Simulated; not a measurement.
# LaTiO3 (Pm-3m): from the cell to its phonons, part 2 of 2

Aim: the vibrations of LaTiO3 (Pm-3m), their spectra, and whether the structure is stable.

DFT PBEsol, scalar-relativistic, plane waves, PAW; PAW set soft_1.

So far. Step 3 (Relaxing to small forces for the phonons): The forces vanish by symmetry and the pressure is -0.001 GPa, within the tolerances set. The cell now holds 11.92 Å³/atom. The relaxed cell has a = 3.906 Å (conventional setting).

### 4. Zone-centre response

The zone centre comes first: it holds the modes that light can see, as far as symmetry allows. No field response is asked, since the mesh shows no gap.

input.yaml reads:

```yaml
crystal:
  lattice:
    - [3.9058191883, 0.0, 0.0]
    - [0.0, 3.9058191883, 0.0]
    - [0.0, 0.0, 3.9058191883]
  atoms:
    - { symbol: La, position: [0.0, 0.0, 0.0] }
    - { symbol: Ti, position: [0.5, 0.5, 0.5] }
    - { symbol: O, position: [0.5, 0.5, 0.0] }
    - { symbol: O, position: [0.0, 0.5, 0.5] }
    - { symbol: O, position: [0.5, 0.0, 0.5] }
kpoints:
  mp_grid: { grid: [12, 12, 12] }
hamiltonian:
  xc: pbesol
  pseudopotentials: { kind: paw, paw: { folder: soft_1 }, xc_functional: pbe }
scf:
  occupations: { method: methfessel_paxton, width: 0.2 }
output:
  eigenvalues: true
phonons:
  method: dfpt
```

Run with:

```sh
> dft run input.yaml --threads 4 --pin off --max-ram 10240MiB --backend cpu --events-out ev --progress --plain --runs-dir out
```

Numbers of over 12 decimals in the logs are rounded to 6 here.

The program printed:

```text
zone centre: on kpoints.mp_grid the ground state, and the responses unless they are solved on pairs of k-points, stand on 343 of the mesh's 1728 k-points, reduced under 8 symmetry operations, with k and −k counted as one. Each operation leaves every solved displacement unchanged or reverses it
[...]
Crystal: 5 atoms, lattice volume = 59.585 Å³
Basis set: ecut = 420 eV, 1189 PW (Γ), exchange–correlation on 54×54×54 points (8 copies of the dense FFT grid, shifted against one another)
Bands: 26, of which v1, the nominal top of the filled ones, is band 21 counted from 1 (20 counted from 0)
Symmetry: 48 space group operations
k-points: 343 of 1728 (irreducible under 8 space group operations)
[...]
SCF iter   1: F=—  HF=-10326.870612 eV  |F-HF|=—  |Δ(HF+E_count)|=         —  Δρ=6.39e-2  dr2=2.04e0  ethr=3.10e-3  ⟨swp⟩=5.9  Hψ=115946  notcnv=0  defer=24
[...]
SCF iter  11: F=-10326.699807 eV  HF=-10326.699807 eV  |F-HF|=0.00e0  |Δ(HF+E_count)|=  2.55e-11  S|Δr|=    0.00e0  Δρ=7.27e-8  dr2=2.42e-12  ethr=1.00e-12  ⟨swp⟩=11.8  Hψ=62705  notcnv=0
SCF 1 converged in 11 iterations: F = -10326.699807 eV  dr2 = 2.42e-12
[...]
DFPT response loops at Γ: preconditioner auto → Kerker (q_TF=auto, 2.563 Å⁻¹) (partly filled bands, converged f_vac=0.000); β = 1.00, the filter's whole step (`scf.mixing.beta` (0.50) is not read by the response loops under this deck's `scf.mixing.preconditioner`; to damp them name `kerker` or `kerker_dos`, under which they read `scf.mixing.beta`, and type it under 1.00, their step now; both keys bind the ground state too); Broyden in place of MSR1
SCF converged after 11 iterations
[...]
Free energy (F): -10326.699807 eV
[...]
Internal energy: -10326.704931 eV  (E = F + TS)
E sigma→0 (E₀):  -10326.701088 eV
Entropy (-TS):   0.005125 eV (1.025 meV/atom)
Fermi energy:    15.390273 eV
[...]
--- Band table (eV; the first three rows and the last of 343) ---
  k-point 0: bands = [... 17 lower, 11.6298, 11.6298, 11.6298, 14.5287, 14.5287, 14.5287, 15.1200, 15.1200, ... 16 higher]
  k-point 1: bands = [... 17 lower, 11.4135, 11.5854, 11.5854, 14.5432, 14.6885, 14.6885, 15.2235, 15.2589, ... 16 higher]
  k-point 2: bands = [... 17 lower, 10.8896, 11.4796, 11.4796, 14.5831, 15.0953, 15.0953, 15.4956, 15.6104, ... 16 higher]
  k-point 342: bands = [... 17 lower, 11.5628, 11.5628, 11.5628, 16.2712, 16.2712, 16.2712, 16.5916, 16.7930, ... 16 higher]
--- Phonons (Γ-DFPT): 4 representative perturbations + reference, on 343 of 1728 k-points (Σ response iterations 13) ---
  k mesh reduced under 8 symmetry operations, with k and −k counted as one. Each operation leaves every solved displacement unchanged or reverses it
  ASR residual: 8.633e-5 → 0.000e0 eV/Å²; symmetrization residual: 6.903e-7 eV/Å²
  ASR residual per site (eV/Å²): 1.65e-5 8.63e-5 1.64e-5 1.64e-5 1.64e-5
  Γ frequencies (cm⁻¹): 0.00 0.00 0.00 74.64 74.64 74.64 255.94 255.94 255.94 369.61 369.61 369.61 638.04 638.04 638.04
  non-analytic LO–TO correction: not included (Born effective charges unavailable; polar crystals: no LO–TO splitting at Γ)
```

Run time: 50 s. Hardware: 4 threads of Intel Xeon 6975P-C (Granite Rapids), shared host; peak memory 2.4 GiB.

This run has no spin polarisation, although Ti can carry a moment.

Numbers from this step:

```yaml
sum_rule_residual_before_enforcement: 8.63e-5 eV/Å²
point_group: m-3m
highest_optical_mode_at_the_zone_centre_no_lo_to_term: 638.0 cm⁻¹
lowest_optical_zone_centre_mode: 74.64 cm⁻¹
```

Patterns of degenerate modes are one choice out of their space. The modes at Γ (shares of kinetic energy by element, %):

| mode | frequency (cm⁻¹) | symmetry | La % | Ti % | O % |
| --- | --- | --- | --- | --- | --- |
| 1 | 0.0 | acoustic | 59 | 20 | 20 |
| 2 | 0.0 | acoustic | 59 | 20 | 20 |
| 3 | 0.0 | acoustic | 59 | 20 | 20 |
| 4 | 74.6 | T1u | 40 | 21 | 39 |
| 5 | 74.6 | T1u | 40 | 21 | 39 |
| 6 | 74.6 | T1u | 40 | 21 | 39 |
| 7 | 255.9 | T2u | 0 | 0 | 100 |
| 8 | 255.9 | T2u | 0 | 0 | 100 |
| 9 | 255.9 | T2u | 0 | 0 | 100 |
| 10 | 369.6 | T1u | 1 | 45 | 54 |
| 11 | 369.6 | T1u | 1 | 45 | 54 |
| 12 | 369.6 | T1u | 1 | 45 | 54 |
| 13 | 638.0 | T1u | 0 | 13 | 87 |
| 14 | 638.0 | T1u | 0 | 13 | 87 |
| 15 | 638.0 | T1u | 0 | 13 | 87 |

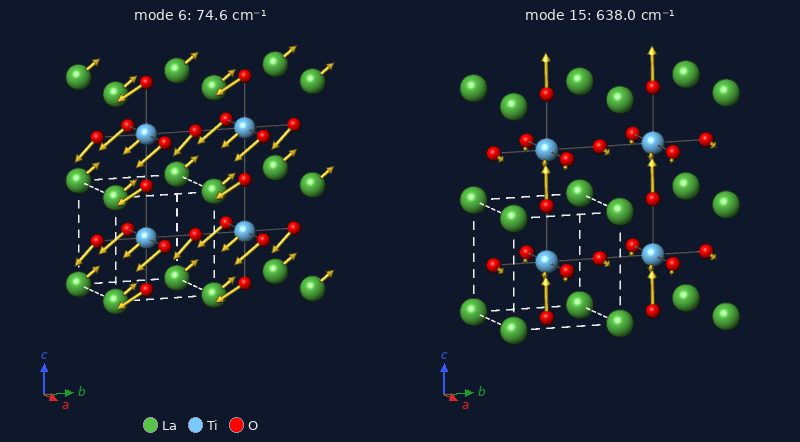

Displacement patterns of modes 6 and 15 at Γ; arrows are exaggerated. 1×2×2 cells are drawn. Some periodic images of atoms are drawn too.

Before it was imposed, the acoustic sum rule was missed by 8.6e-5 eV/Å². Small misses are needed for a sound result but don't prove that mesh and cutoff are converged. The lowest optical mode is real, 74.6 cm⁻¹.

### 5. The dispersion

Stability and thermal properties need the whole zone. Linear response on a 4×4×4 q mesh gives force constants as far as a supercell of that size would.

Edit input.yaml of step 4 so:

```diff
@@ -22 +22,8 @@
   method: dfpt
+  qmesh: [4, 4, 4]
+  temperatures: { t_max: 1000, t_step: 50 }
+  qpath:
+    path:
+      - [[0.0, 0.0, 0.0], [0.0, 0.5, 0.0], [0.5, 0.5, 0.0], [0.0, 0.0, 0.0], [0.5, 0.5, 0.5], [0.0, 0.5, 0.0]]
+      - [[0.5, 0.5, 0.5], [0.5, 0.5, 0.0]]
+    npoints: 10
```

The program printed:

```text
[...]
Crystal: 5 atoms, lattice volume = 59.585 Å³
Basis set: ecut = 420 eV, 1189 PW (Γ), exchange–correlation on 54×54×54 points (8 copies of the dense FFT grid, shifted against one another)
Bands: 26, of which v1, the nominal top of the filled ones, is band 21 counted from 1 (20 counted from 0)
Symmetry: 48 space group operations
k-points: 84 of 1728
[...]
SCF iter   1: F=—  HF=-10326.870619 eV  |F-HF|=—  |Δ(HF+E_count)|=         —  Δρ=6.39e-2  dr2=2.04e0  ethr=3.10e-3  ⟨swp⟩=5.9  Hψ=28493  notcnv=0  defer=6
[...]
SCF iter  11: F=-10326.699807 eV  HF=-10326.699807 eV  |F-HF|=3.64e-12  |Δ(HF+E_count)|=  2.55e-11  S|Δr|=    0.00e0  Δρ=7.89e-8  dr2=2.85e-12  ethr=1.00e-12  ⟨swp⟩=11.9  Hψ=15334  notcnv=0
SCF 1 converged in 11 iterations: F = -10326.699807 eV  dr2 = 2.85e-12
[...]
phonons: the bands overlap, so this run is a metal and interpolates without the dipole-dipole term. If the crystal is really an insulator or semiconductor, its LO-TO splitting is missing
NSCF: frozen V_eff on 84 k-points
WARN: eigensolver did not converge in 14 slots of this pass, the one above among them; of largest residual over every band (k=11): 1 band(s) unlocked (lowest unlocked band 40, counted from 0; max residual 5.17e-4 eV among the unlocked bands, 5.17e-4 eV over every band); of lowest unlocked band (k=1): band 40
[...]
DFPT response loops at q = (0, 0, 0) (fractional): preconditioner auto → Kerker (q_TF=auto, 2.563 Å⁻¹) (partly filled bands, converged f_vac=0.000); β = 1.00, the filter's whole step (`scf.mixing.beta` (0.50) is not read by the response loops under this deck's `scf.mixing.preconditioner`; to damp them name `kerker` or `kerker_dos`, under which they read `scf.mixing.beta`, and type it under 1.00, their step now; both keys bind the ground state too); Broyden in place of MSR1
[...]
phonons.qmesh, q = [0.2500, 0.2500, 0.2500]: its response loops start from zero, take more passes and end by a threshold: the memory limit or budget leaves too little room for the subspace of the ground state's own states beside the solves, or none could be made (phonons.method)
[...]
SCF converged after 11 iterations
[...]
Free energy (F): -10326.699807 eV
[...]
Internal energy: -10326.704931 eV  (E = F + TS)
E sigma→0 (E₀):  -10326.701088 eV
Entropy (-TS):   0.005125 eV (1.025 meV/atom)
Fermi energy:    15.390273 eV
[...]
--- Band table (eV; the first three rows and the last of 84) ---
  k-point 0: bands = [... 17 lower, 11.6298, 11.6298, 11.6298, 14.5287, 14.5287, 14.5287, 15.1200, 15.1200, ... 16 higher]
  k-point 1: bands = [... 17 lower, 11.4135, 11.5854, 11.5854, 14.5432, 14.6885, 14.6885, 15.2235, 15.2589, ... 16 higher]
  k-point 2: bands = [... 17 lower, 10.8896, 11.4796, 11.4796, 14.5831, 15.0953, 15.0953, 15.4956, 15.6104, ... 16 higher]
  k-point 83: bands = [... 17 lower, 11.5628, 11.5628, 11.5628, 16.2712, 16.2712, 16.2712, 16.5916, 16.7930, ... 16 higher]
--- Phonons (Γ-DFPT): 4 representative perturbations + reference (Σ response iterations 13) ---
  ASR residual: 8.667e-5 → 0.000e0 eV/Å²; symmetrization residual: 9.301e-7 eV/Å²
  ASR residual per site (eV/Å²): 1.80e-5 8.67e-5 2.30e-5 2.30e-5 2.30e-5
[...]
--- Phonons (arbitrary-q DFPT): 10 irreducible q on the 4×4×4 mesh ---
  q = [0.0000, 0.0000, 0.0000] (star 1, of the zone-centre solve; hermiticity 9.05e-8, symmetrization 1.68e-13): -0.00 0.00 0.00 74.64 74.64 74.64 255.94 255.94 255.94 369.61 369.61 369.61 638.04 638.04 638.04
  q = [0.0000, 0.0000, 0.2500] (star 6, 9 solved perturbations in 4536 linear systems a pass and spin channel, the states on 588 of 1728 k-point pairs; hermiticity 8.78e-8, symmetrization 1.71e-13): 41.31 41.31 97.92 97.92 99.76 202.08 251.06 251.06 270.74 350.41 350.41 403.89 632.74 632.74 652.64
[...]
q = [0.0000, 0.2500, -0.5000] (star 12, 15 solved perturbations on 588 of 1728 k-point pairs; hermiticity 9.96e-8, symmetrization 2.62e-14): 43.91 64.46 90.40 114.90 178.98 217.34 266.40 268.40 308.17 361.17 379.67 443.02 622.08 636.90 692.29
[...]
sum rule: each row above includes the acoustic sum rule's correction from the zone centre's row sums; it moved no ω² by more than (0.70 cm⁻¹)²
  mesh force constants: q→R imaginary residual 1.32e-18; ASR residual 8.667e-5 → 0.000e0 eV/Å²; symmetrization residual 2.842e-14 eV/Å²
  interpolated dispersion: 62 rows × 15 modes
  density of states and harmonic sums: on the 16×16×16 q-mesh, interpolated from the force constants of a 4×4×4 supercell (no non-analytic term)
  largest difference from the sums on the solved wave vectors: F 4.43e-2 eV, S 6.25e-5 and C_V 1.90e-5 eV/K
  zero-point energy: 0.286344 eV/cell   skipped modes (ω ≤ 0): 92, of them read as no rigid motion or as one in doubt: 89 (4.453e-1 modes/cell left out, lowest -145.64 cm⁻¹)   left out of the sums: 2.97e-2 of the cell's modes: C_V's classical limit lies that fraction below 3 k_B per atom; for a crystal, a wire or a layer, F and S can be off by more, and a phonons.interpolated_qmesh denser along its periods is the remedy for the sampling
```

It took 24 min on 4 threads; peak memory 6.8 GiB; 1.5 h of CPU time.

This step gave:

```yaml
sum_rule_residual_before_enforcement: 8.67e-5 eV/Å²
lowest_frequency_on_the_path: -145.6 cm⁻¹
highest_frequency_on_the_path_or_at_a_solved_wavevector: 765.7 cm⁻¹
lowest_mode_on_the_q_mesh_acoustic_modes_at_gamma_apart: -145.6 cm⁻¹
```

Frequencies (cm⁻¹) solved at each irreducible wavevector; negative means imaginary. Frequencies by wavevector, by row:

| q in reciprocal lattice units | star | mode 1 | mode 2 | mode 3 | mode 4 | mode 13 | mode 14 | mode 15 |
| --- | --- | --- | --- | --- | --- | --- | --- | --- |
| 0 0 0 | 1 | 0 | 0 | 0 | 74.6 | 638 | 638 | 638 |
| 0 0 0.25 | 6 | 41.3 | 41.3 | 97.9 | 97.9 | 632.7 | 632.7 | 652.6 |
| 0 0 -0.5 | 3 | 46.5 | 46.5 | 143.2 | 144.2 | 627 | 627 | 662.9 |
| 0 0.25 0.25 | 12 | 43.5 | 72 | 97 | 130.5 | 627.8 | 639.3 | 667.5 |
| 0 0.25 -0.5 | 12 | 43.9 | 64.5 | 90.4 | 114.9 | 622.1 | 636.9 | 692.3 |
| 0 -0.5 -0.5 | 3 | -133.1 | 46.2 | 90.8 | 90.8 | 617.1 | 639.5 | 716 |
| 0.25 0.25 0.25 | 8 | 69.5 | 69.5 | 86.5 | 137.1 | 640.4 | 640.4 | 682.7 |
| 0.25 0.25 -0.5 | 12 | 55.2 | 67.7 | 71.7 | 100.7 | 639.2 | 647.7 | 712.7 |
| 0.25 -0.5 -0.5 | 6 | -140.9 | 71.5 | 82.3 | 82.3 | 650.4 | 651.3 | 740 |
| -0.5 -0.5 -0.5 | 1 | -145.6 | -145.6 | -145.6 | 89.2 | 661.9 | 661.9 | 765.7 |

Interpolated from a 4×4×4 q mesh. The phonon branches at the labelled points (cm⁻¹):

| point | branch 1 | branch 2 | branch 3 | branch 4 | branch 12 | branch 13 | branch 14 | branch 15 |
| --- | --- | --- | --- | --- | --- | --- | --- | --- |
| Γ | 0 | 0 | 0 | 75 | 370 | 638 | 638 | 638 |
| X | 46 | 46 | 143 | 144 | 452 | 627 | 627 | 663 |
| M | -133 | 46 | 91 | 91 | 420 | 617 | 640 | 716 |
| Γ | 0 | 0 | 0 | 75 | 370 | 638 | 638 | 638 |
| R | -146 | -146 | -146 | 89 | 397 | 662 | 662 | 766 |
| X | 46 | 46 | 143 | 144 | 452 | 627 | 627 | 663 |
| jump to R | -146 | -146 | -146 | 89 | 397 | 662 | 662 | 766 |
| M | -133 | 46 | 91 | 91 | 420 | 617 | 640 | 716 |

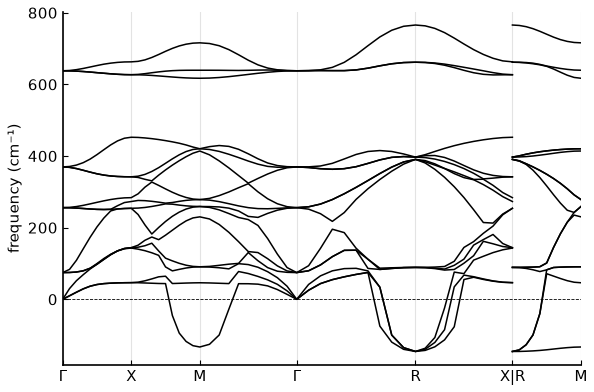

Phonon branches along the path.

The phonon density of states has structure finer than the step of the table below, so its rows give means over 50 cm⁻¹, whole bins alone (the curve runs from -145 to 765 cm⁻¹). Peaks (cm⁻¹: height): 45.0: 0.0507, 85.0: 0.0578, 345.0: 0.0385, 635.0: 0.0963.

Tetrahedra on a 16×16×16 mesh, mean over bins of 10 cm-1. Interpolated from a 4×4×4 q mesh. The phonon density of states by wavenumber; means over each step:

| wavenumber (cm⁻¹) | phonon density of states (1/cm⁻¹/cell) |
| --- | --- |
| -100 | 0.00417 |
| -50 | 0.00231 |
| 0 | 0.00236 |
| 50 | 0.0319 |
| 100 | 0.0387 |
| 150 | 0.0226 |
| 200 | 0.0157 |
| 250 | 0.0224 |
| 300 | 0.0254 |
| 350 | 0.0362 |
| 400 | 0.0271 |
| 450 | 0.00981 |
| 500 | 0 |
| 550 | 0 |
| 600 | 0.00439 |
| 650 | 0.0423 |
| 700 | 0.0108 |

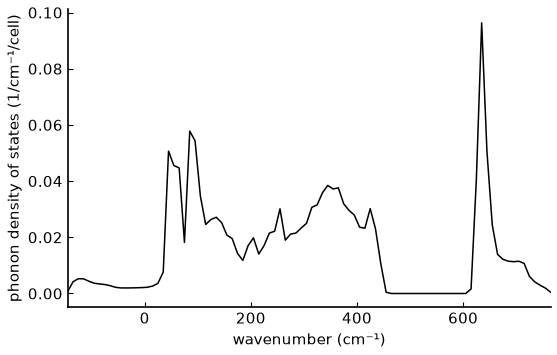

Phonon density of states, plotted against wavenumber.

The partial phonon density of states has structure finer than the step of the table below, so its rows give means over 50 cm⁻¹, whole bins alone (the curve runs from -153 to 797 cm⁻¹). Peaks (cm⁻¹: height): La 50.2: 0.0465, 92.0: 0.0437; O 139.8: 0.0226, 343.0: 0.0219, 635.7: 0.0701; Ti 145.8: 0.00589, 259.3: 0.00621, 348.9: 0.0160, 635.7: 0.0068.

Phonopy on the run's constants, 15x15x15 mesh, Gaussian sigma 6.8 cm-1. Interpolated from a 4×4×4 q mesh. Table of partial phonon density of states by wavenumber; means over each step; values in 1/cm⁻¹/cell:

| wavenumber (cm⁻¹) | La | O | Ti |
| --- | --- | --- | --- |
| -100 | 1.8e-5 | 0.00446 | 1.4e-5 |
| -50 | 2.7e-5 | 0.00225 | 2.1e-5 |
| 0 | 2.3e-4 | 2.2e-4 | 4.4e-5 |
| 50 | 0.0298 | 0.00324 | 4.3e-4 |
| 100 | 0.0273 | 0.00815 | 0.00240 |
| 150 | 0.00166 | 0.0158 | 0.00500 |
| 200 | 6.4e-5 | 0.0125 | 0.00375 |
| 250 | 3.6e-5 | 0.0174 | 0.00526 |
| 300 | 3.3e-5 | 0.0178 | 0.00720 |
| 350 | 2.5e-4 | 0.0206 | 0.0151 |
| 400 | 4.5e-4 | 0.0147 | 0.0121 |
| 450 | 1.2e-4 | 0.00507 | 0.00475 |
| 500 | 0 | 0 | 0 |
| 550 | 0 | 0 | 0 |
| 600 | 0 | 0.00505 | 6.7e-4 |
| 650 | 0 | 0.0379 | 0.00301 |
| 700 | 0 | 0.0105 | 2.1e-4 |
| 750 | 0 | 0.00262 | 2.6e-5 |

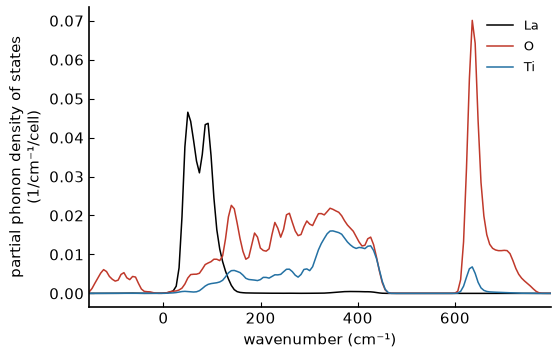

Partial phonon density of states, plotted against wavenumber.

Symmetry leaves 10 wavevectors to solve. The lowest mode among them, the acoustic zeros apart, lies at q = (-0.5, -0.5, -0.5) and is imaginary, 145.6i cm⁻¹, so the energy falls along it.

### 6. Another isotope, element O, natural mass 15.999 amu

An isotope changes the mass and not the force constants, so no new electronic calculation is needed; the shifts show which modes move this element.

The same force constants with the mass of O changed from 15.999 to 17.999 u (phonopy, no LO-TO term). Both lists are sorted by frequency; levels can cross, so a row need not hold one and the same mode. Modes under 3 cm⁻¹ are left out. Isotope shifts, by row, the first 40 of 57 rows:

| q | rank | natural mass (cm⁻¹) | changed mass (cm⁻¹) |
| --- | --- | --- | --- |
| 0 0 0 | 4 | 74.64 | 72.93 |
| 0 0 0 | 5 | 74.64 | 72.93 |
| 0 0 0 | 6 | 74.64 | 72.93 |
| 0 0 0 | 7 | 255.9 | 241.3 |
| 0 0 0 | 8 | 255.9 | 241.3 |
| 0 0 0 | 9 | 255.9 | 241.3 |
| 0 0 0 | 10 | 369.6 | 358.1 |
| 0 0 0 | 11 | 369.6 | 358.1 |
| 0 0 0 | 12 | 369.6 | 358.1 |
| 0 0 0 | 13 | 638 | 606.6 |
| 0 0 0 | 14 | 638 | 606.6 |
| 0 0 0 | 15 | 638 | 606.6 |
| 0 0 0.25 | 1 | 41.31 | 41.25 |
| 0 0 0.25 | 2 | 41.31 | 41.25 |
| 0 0 0.25 | 3 | 97.92 | 94.59 |
| 0 0 0.25 | 4 | 97.92 | 94.59 |
| 0 0 0.25 | 5 | 99.76 | 99.74 |
| 0 0 0.25 | 6 | 202.1 | 194.5 |
| 0 0 0.25 | 7 | 251.1 | 236.8 |
| 0 0 0.25 | 8 | 251.1 | 236.8 |
| 0 0 0.25 | 9 | 270.7 | 255.2 |
| 0 0 0.25 | 10 | 350.4 | 339.4 |
| 0 0 0.25 | 11 | 350.4 | 339.4 |
| 0 0 0.25 | 12 | 403.9 | 394.2 |
| 0 0 0.25 | 13 | 632.7 | 601.6 |
| 0 0 0.25 | 14 | 632.7 | 601.6 |
| 0 0 0.25 | 15 | 652.6 | 617.6 |
| 0 0 -0.5 | 1 | 46.49 | 46.48 |
| 0 0 -0.5 | 2 | 46.49 | 46.48 |
| 0 0 -0.5 | 3 | 143.2 | 139.7 |
| 0 0 -0.5 | 4 | 144.2 | 139.7 |
| 0 0 -0.5 | 5 | 144.2 | 143.1 |
| 0 0 -0.5 | 6 | 254.1 | 239.6 |
| 0 0 -0.5 | 7 | 254.1 | 239.6 |
| 0 0 -0.5 | 8 | 273 | 263.5 |
| 0 0 -0.5 | 9 | 283.8 | 267.5 |
| 0 0 -0.5 | 10 | 342 | 329.9 |
| 0 0 -0.5 | 11 | 342 | 329.9 |
| 0 0 -0.5 | 12 | 452.4 | 441.9 |
| 0 0 -0.5 | 13 | 627 | 596.2 |

A mode of this element alone would shift by -5.72 %. The highest zone-centre frequency without the field goes from 638.0 to 606.6 cm⁻¹ (-4.9 %). The product of the frequency ratios over all optical modes at Γ is 0.611; the product rule, (m/m′)^(3k/2) (M′/M)^(3/2) with k = 3 such atoms and M the mass of the cell, gives 0.611.

### 7. Another isotope, element Ti, natural mass 47.867 amu

The same for Ti, from 47.87 to 49.94 u.

The same force constants with the mass of Ti changed from 47.867 to 49.945 u (phonopy, no LO-TO term). Both lists are sorted by frequency; levels can cross, so a row need not hold one and the same mode. Modes under 3 cm⁻¹ are left out. Isotope shifts, by row, the first 40 of 57 rows:

| q | rank | natural mass (cm⁻¹) | changed mass (cm⁻¹) |
| --- | --- | --- | --- |
| 0 0 0 | 4 | 74.64 | 74.31 |
| 0 0 0 | 5 | 74.64 | 74.31 |
| 0 0 0 | 6 | 74.64 | 74.31 |
| 0 0 0 | 7 | 255.9 | 255.9 |
| 0 0 0 | 8 | 255.9 | 255.9 |
| 0 0 0 | 9 | 255.9 | 255.9 |
| 0 0 0 | 10 | 369.6 | 366.1 |
| 0 0 0 | 11 | 369.6 | 366.1 |
| 0 0 0 | 12 | 369.6 | 366.1 |
| 0 0 0 | 13 | 638 | 636.3 |
| 0 0 0 | 14 | 638 | 636.3 |
| 0 0 0 | 15 | 638 | 636.3 |
| 0 0 0.25 | 1 | 41.31 | 41.28 |
| 0 0 0.25 | 2 | 41.31 | 41.28 |
| 0 0 0.25 | 3 | 97.92 | 97.14 |
| 0 0 0.25 | 4 | 97.92 | 97.14 |
| 0 0 0.25 | 5 | 99.76 | 99.74 |
| 0 0 0.25 | 6 | 202.1 | 200.5 |
| 0 0 0.25 | 7 | 251.1 | 251 |
| 0 0 0.25 | 8 | 251.1 | 251 |
| 0 0 0.25 | 9 | 270.7 | 270.7 |
| 0 0 0.25 | 10 | 350.4 | 347.1 |
| 0 0 0.25 | 11 | 350.4 | 347.1 |
| 0 0 0.25 | 12 | 403.9 | 399.1 |
| 0 0 0.25 | 13 | 632.7 | 631 |
| 0 0 0.25 | 14 | 632.7 | 631 |
| 0 0 0.25 | 15 | 652.6 | 651.9 |
| 0 0 -0.5 | 1 | 46.49 | 46.49 |
| 0 0 -0.5 | 2 | 46.49 | 46.49 |
| 0 0 -0.5 | 3 | 143.2 | 142.7 |
| 0 0 -0.5 | 4 | 144.2 | 142.7 |
| 0 0 -0.5 | 5 | 144.2 | 143.2 |
| 0 0 -0.5 | 6 | 254.1 | 254.1 |
| 0 0 -0.5 | 7 | 254.1 | 254.1 |
| 0 0 -0.5 | 8 | 273 | 270.5 |
| 0 0 -0.5 | 9 | 283.8 | 283.8 |
| 0 0 -0.5 | 10 | 342 | 339.3 |
| 0 0 -0.5 | 11 | 342 | 339.3 |
| 0 0 -0.5 | 12 | 452.4 | 447 |
| 0 0 -0.5 | 13 | 627 | 625.3 |

A mode of this element alone would shift by -2.10 %. The highest zone-centre frequency without the field goes from 638.0 to 636.3 cm⁻¹ (-0.3 %). The product of the frequency ratios over all optical modes at Γ is 0.951; the product rule, (m/m′)^(3k/2) (M′/M)^(3/2) with k = 1 such atoms and M the mass of the cell, gives 0.951.

### 8. What came out

| Quantity | Value |
| --- | --- |
| space group after relaxation (within 0.01 Å) | Pm-3m |
| volume per atom | 11.9 Å³ |
| electronic character | no gap on this mesh |
| highest optical mode at the zone centre (no LO-TO term) | 638 cm⁻¹ |
| lowest optical zone-centre mode | 74.6 cm⁻¹ |
| lowest mode on the q mesh (acoustic modes at Γ apart) | -146 cm⁻¹ |
| highest frequency on the path or at a solved wavevector | 766 cm⁻¹ |
| imaginary modes on the 4×4×4 q mesh | yes |

What this shows: Modes are clearly imaginary (beyond 10i cm⁻¹) at 3 of the 10 irreducible wavevectors, most at q = (-0.5, -0.5, -0.5) (145.6i cm⁻¹), so this structure is not a minimum of the energy. The optical modes at Γ span 75 to 638 cm⁻¹. The highest mode in this list at Γ, 638.0 cm⁻¹, is mostly motion of O (87 % of the kinetic energy). With no gap, or one that is small against the smearing, the frequencies hang on the k mesh and the smearing, most of all near Kohn anomalies. The phonon runs are without spin polarisation, although the cell has an odd electron count. Spin-orbit coupling is left out, which can matter for the heavy elements here. The PAW files were made for PBE and serve the other functionals too. A phonon run warned that its eigensolver left some bands unconverged in a pass. These are harmonic frequencies at zero temperature: anharmonic shifts, linewidths and thermal expansion are left out.

[Logs are printed without paths, hosts, clocks, repeated set-up lines and the standing remarks that a program may print on its own settings, such as how far it seeks lower states.]

[Hosts, paths, dates, database ids (printed as entryN), source tags and the programs' standing remarks are cut or masked in the printed files.]
